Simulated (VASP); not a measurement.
# ZnSe: infrared lines

Stilleite (ZnSe), cubic, space group F4̄3m (No. 216); a = 5.574 Å. The modes were computed with LDA in VASP (10 × 10 × 10 k-points), at the computed lattice constants. Each line is drawn with a width of 6 cm⁻¹, chosen for the plot; the lines are those of transverse modes, and the longitudinal ones of polar modes lie higher.

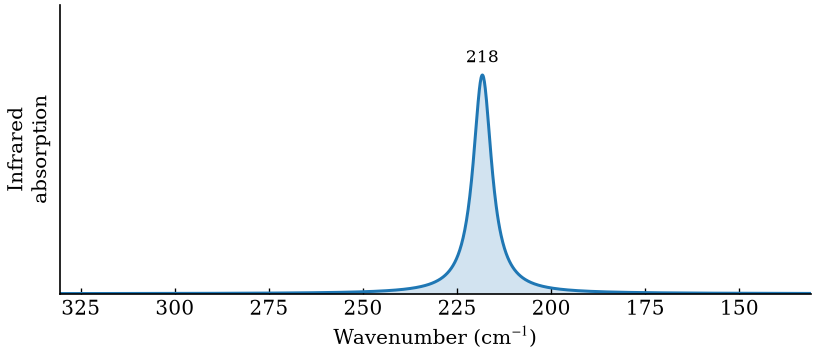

With two atoms in the primitive cell there are 3 optical modes. The two transverse ones lie at 218.3 cm⁻¹; the longitudinal one is lifted by its electric field.

Cost of the run (VASP, DFPT phonons and dielectric response, LDA, ZnSe, 2 atoms, k-mesh 10×10×10, cutoff 450 eV): 2.1 min of wall time on 8 MPI ranks of AMD EPYC 7R43 (Zen 3), shared host.
